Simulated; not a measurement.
# Preparing Si (Fd-3m) as a host crystal, part 2 of 2

Aim: the runs on the perfect crystal Si (Fd-3m) that a defect calculation needs first.

Plane-wave PAW DFT, PBE; relaxation of the host's cell and atoms (the session's first sound run).

So far. Step 3 (Dielectric tensors of the host): The electronic dielectric tensor is isotropic, 12.98. The static dielectric tensor is isotropic, 12.98.

## 5. Self-consistent run

This step: plane-wave PAW DFT, PBE; single point of the defect-free supercell, a test of its k-points.

System of this step: Si (Fd-3m). The cell holds 64 atoms: 64 Si. Cell: a = 10.940 Å, b = 10.940 Å, c = 10.940 Å, α = 90.0°, β = 90.0°, γ = 90.0°.

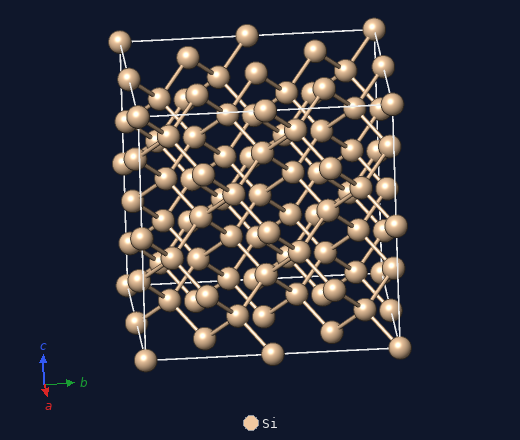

The cell of this step (silicon light orange). Bonds to atoms that aren't drawn are left out. Some periodic images of atoms are drawn too.

Contents of pristine.sampling/input.yaml:

```yaml
crystal:
  lattice:
    - [10.9395682521, 0.0, 0.0]
    - [0.0, 10.9395682521, 0.0]
    - [0.0, 0.0, 10.9395682521]
  atoms:
    - { symbol: Si, position: [0.0, 0.0, 0.0] }
    - { symbol: Si, position: [0.0, 0.25, 0.25] }
    - { symbol: Si, position: [0.25, 0.0, 0.25] }
    - { symbol: Si, position: [0.25, 0.25, 0.0] }
    - { symbol: Si, position: [0.125, 0.125, 0.125] }
    - { symbol: Si, position: [0.125, 0.375, 0.375] }
    - { symbol: Si, position: [0.375, 0.125, 0.375] }
    - { symbol: Si, position: [0.375, 0.375, 0.125] }
    - { symbol: Si, position: [0.0, 0.0, 0.5] }
    - { symbol: Si, position: [0.0, 0.25, 0.75] }
    - { symbol: Si, position: [0.25, 0.0, 0.75] }
    - { symbol: Si, position: [0.25, 0.25, 0.5] }
    - { symbol: Si, position: [0.125, 0.125, 0.625] }
    - { symbol: Si, position: [0.125, 0.375, 0.875] }
    - { symbol: Si, position: [0.375, 0.125, 0.875] }
    - { symbol: Si, position: [0.375, 0.375, 0.625] }
    - { symbol: Si, position: [0.0, 0.5, 0.0] }
    - { symbol: Si, position: [0.0, 0.75, 0.25] }
    - { symbol: Si, position: [0.25, 0.5, 0.25] }
    - { symbol: Si, position: [0.25, 0.75, 0.0] }
    - { symbol: Si, position: [0.125, 0.625, 0.125] }
    - { symbol: Si, position: [0.125, 0.875, 0.375] }
    - { symbol: Si, position: [0.375, 0.625, 0.375] }
    - { symbol: Si, position: [0.375, 0.875, 0.125] }
    - { symbol: Si, position: [0.0, 0.5, 0.5] }
    - { symbol: Si, position: [0.0, 0.75, 0.75] }
    - { symbol: Si, position: [0.25, 0.5, 0.75] }
    - { symbol: Si, position: [0.25, 0.75, 0.5] }
    - { symbol: Si, position: [0.125, 0.625, 0.625] }
    - { symbol: Si, position: [0.125, 0.875, 0.875] }
    - { symbol: Si, position: [0.375, 0.625, 0.875] }
    - { symbol: Si, position: [0.375, 0.875, 0.625] }
    - { symbol: Si, position: [0.5, 0.0, 0.0] }
    - { symbol: Si, position: [0.5, 0.25, 0.25] }
    - { symbol: Si, position: [0.75, 0.0, 0.25] }
    - { symbol: Si, position: [0.75, 0.25, 0.0] }
    - { symbol: Si, position: [0.625, 0.125, 0.125] }
    - { symbol: Si, position: [0.625, 0.375, 0.375] }
    - { symbol: Si, position: [0.875, 0.125, 0.375] }
    - { symbol: Si, position: [0.875, 0.375, 0.125] }
    - { symbol: Si, position: [0.5, 0.0, 0.5] }
    - { symbol: Si, position: [0.5, 0.25, 0.75] }
    - { symbol: Si, position: [0.75, 0.0, 0.75] }
    - { symbol: Si, position: [0.75, 0.25, 0.5] }
    - { symbol: Si, position: [0.625, 0.125, 0.625] }
    - { symbol: Si, position: [0.625, 0.375, 0.875] }
    - { symbol: Si, position: [0.875, 0.125, 0.875] }
    - { symbol: Si, position: [0.875, 0.375, 0.625] }
    - { symbol: Si, position: [0.5, 0.5, 0.0] }
    - { symbol: Si, position: [0.5, 0.75, 0.25] }
    - { symbol: Si, position: [0.75, 0.5, 0.25] }
    - { symbol: Si, position: [0.75, 0.75, 0.0] }
    - { symbol: Si, position: [0.625, 0.625, 0.125] }
    - { symbol: Si, position: [0.625, 0.875, 0.375] }
    - { symbol: Si, position: [0.875, 0.625, 0.375] }
    - { symbol: Si, position: [0.875, 0.875, 0.125] }
    - { symbol: Si, position: [0.5, 0.5, 0.5] }
    - { symbol: Si, position: [0.5, 0.75, 0.75] }
    - { symbol: Si, position: [0.75, 0.5, 0.75] }
    - { symbol: Si, position: [0.75, 0.75, 0.5] }
    - { symbol: Si, position: [0.625, 0.625, 0.625] }
    - { symbol: Si, position: [0.625, 0.875, 0.875] }
    - { symbol: Si, position: [0.875, 0.625, 0.875] }
    - { symbol: Si, position: [0.875, 0.875, 0.625] }
basis:
  ecutwfc: 420
  xc_grid: 2
hamiltonian:
  xc: pbe
kpoints:
  mp_grid: { grid: [1, 1, 1] }
scf:
  occupations: { method: fermi_dirac, width: 0.01 }
  max_iter: 80
```

On the command line:

```sh
dft run input.yaml --threads 4 --pin off --max-ram 9420MiB --backend cpu --events-out ev --progress --plain --runs-dir out
```

Numbers of over 12 decimals in the logs are rounded to 6 here.

Output:

```text
[...]
Crystal: 64 atoms, lattice volume = 1309.184 Å³
Basis set: ecut = 420 eV, 25677 PW (Γ), exchange–correlation on 150×150×150 points (8 copies of the dense FFT grid, shifted against one another)
Bands: 192, of which v1, the nominal top of the filled ones, is band 128 counted from 1 (127 counted from 0)
Symmetry: 1536 space group operations
[...]
k-points: 1
[...]
SCF iter   1: F=—  HF=-40685.175307 eV  |F-HF|=—  |Δ(HF+E_count)|=         —  Δρ=1.85e-3  dr2=7.14e-2  ethr=1.77e-3  ⟨swp⟩=6.0  Hψ=817  notcnv=0  defer=20
[...]
SCF iter   3: F=—  HF=-40685.159984 eV  |F-HF|=—  |Δ(HF+E_count)|=   5.44e-3  Δρ=2.27e-4  dr2=3.86e-4  ethr=1.15e-5  ⟨swp⟩=2.0  Hψ=227  notcnv=0  defer=14
automatic band count: iteration 3 solves 148 bands in place of 192: the levels show a gap, and the empty bands left out lie too high to hold charge; the band table lists the bands solved (type scf.n_extra_bands for more)
SCF iter   4: F=—  HF=-40685.159863 eV  |F-HF|=—  |Δ(HF+E_count)|=   1.21e-4  Δρ=5.25e-5  dr2=7.56e-5  ethr=1.51e-7  ⟨swp⟩=2.0  Hψ=239  notcnv=0  defer=14
[...]
SCF iter   6: F=-40685.159922 eV  HF=-40685.159922 eV  |F-HF|=3.93e-8  |Δ(HF+E_count)|=   2.48e-6  Δρ=1.35e-6  dr2=3.75e-8  ethr=3.91e-10  ⟨swp⟩=3.0  Hψ=312  notcnv=0
SCF 1 converged in 6 iterations: F = -40685.159922 eV  dr2 = 3.75e-8
[...]
SCF converged after 6 iterations
Free energy (F): -40685.159922 eV
[...]
Internal energy: -40685.159922 eV  (E = F + TS)
E sigma→0 (E₀):  -40685.159922 eV
Fermi energy:    6.417635 eV
[...]
```

Elapsed: 2.8 s, on 4 threads of Arm Neoverse V2, shared host; peak memory 1 GiB.

This step gave:

| Property | Result |
| --- | --- |
| energy over dense mesh | 0.1037 eV/atom |

## 6. Outcome

| Item | Value |
| --- | --- |
| primitive cell vectors, lengths | 3.868, 3.868, 3.868 Å |
| electronic dielectric constant | 12.98 |
| static dielectric constant | 12.98 |
| gap on the k-mesh of the response run (PBE) | 0.65 eV |
| energy an atom at the zone centre alone less that on the dense mesh | 0.104 eV |

What this shows: Step 2: The cell grew by 2.2 % in volume. The k-mesh can miss the band edges, so this gap is an upper bound at this level. All at zero temperature.

[Logs are printed without paths, hosts, clocks, repeated set-up lines and the standing remarks that a program may print on its own settings, such as how far it seeks lower states.]

[Hosts, paths, dates, database ids (printed as entryN), source tags and the programs' standing remarks are cut or masked in the printed files.]

[Runs of the host that timed out are not shown.]

[For some hosts the program warned that the k-mesh of the response run may be too coarse for force constants and the static dielectric constant; such warnings are not always shown.]

[The program warned that the k-mesh of a response run behind this text may be too coarse: force constants, and the static dielectric constant and all else formed from them, are not shown converged.]
